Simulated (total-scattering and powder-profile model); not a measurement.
# NaFeAs: G(r) from the crystal structure

NaFeAs (space group P4/nmm, No. 129); a = 3.877 Å and c = 7.322 Å (computed by DFT). Total scattering of neutrons by this structure would give the G(r) below, computed and cut at Q = 40 Å⁻¹.

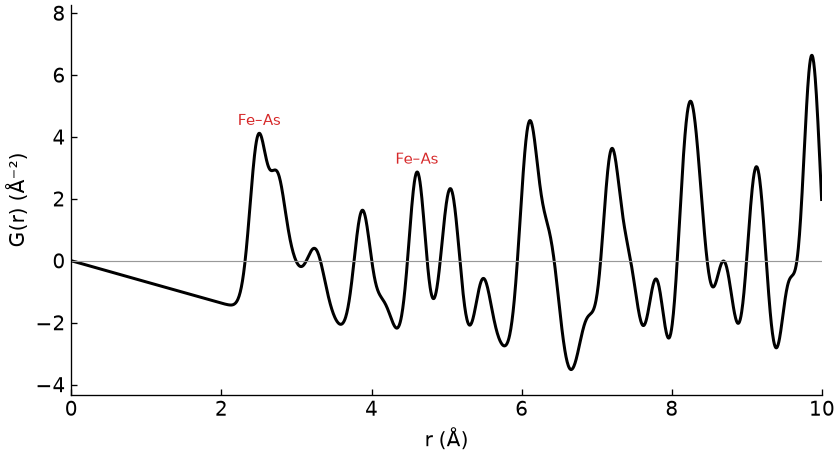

Fe–As pairs make the first peak, at 2.50 Å. In the structure Fe has four As neighbours at 2.49 Å. Fe–Fe pairs at 2.74 Å lie under the same peak or beside it. Next come Na–As pairs at 2.94 Å. Below the first distance there are no pairs, so G(r) falls along −4πρ₀r, here with ρ₀ = 0.055 atoms/Å³.

```
 pair  distance (Å)  neighbours per first atom
Fe–As          2.49                          4
Fe–Fe          2.74                          4
Na–As          2.94                          4
Na–As          3.14                          1
Na–Fe          3.26                          4
Na–Na          3.45                          4
As–As          3.88                          4
```
